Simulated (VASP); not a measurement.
# Electron bands of AgBr, by element

AgBr, cubic, space group Fm3̄m (No. 225), with a = 5.740 Å. Calculated in VASP with the LDA functional (a plane-wave cutoff of 350 eV and 10 × 10 × 10 k-points). The size of the dots shows how much of each state lies on each element, as shares of the weight projected on atoms.

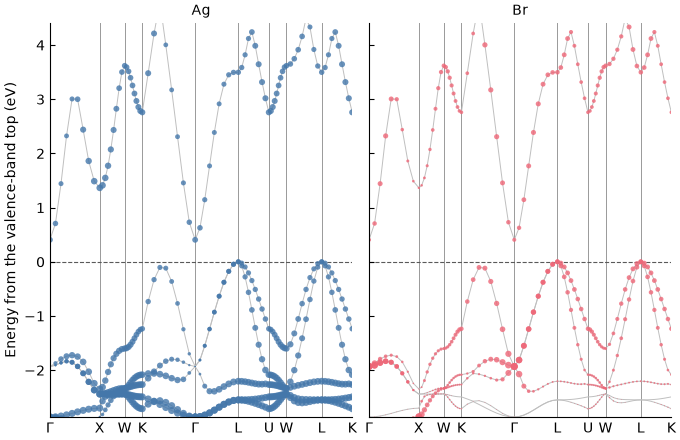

At the valence-band top, at L, 52 % of the weight lies on Ag and 48 % on Br. At the conduction-band bottom, at Γ, 68 % of the weight lies on Ag and 32 % on Br. On the lines shown, the highest filled state is at L, the lowest empty one at Γ. The gap between them is 0.41 eV and indirect; the smallest vertical gap is 2.34 eV, at Γ. Gaps from LDA tend to fall short of measured ones, often by a third or more. Spin–orbit coupling isn't included.

The run (VASP, SCF and bands, LDA, AgBr, 2 atoms, k-mesh 10×10×10, cutoff 350 eV) took 19 s on 4 MPI ranks of AMD EPYC 7R43 (Zen 3), shared host.
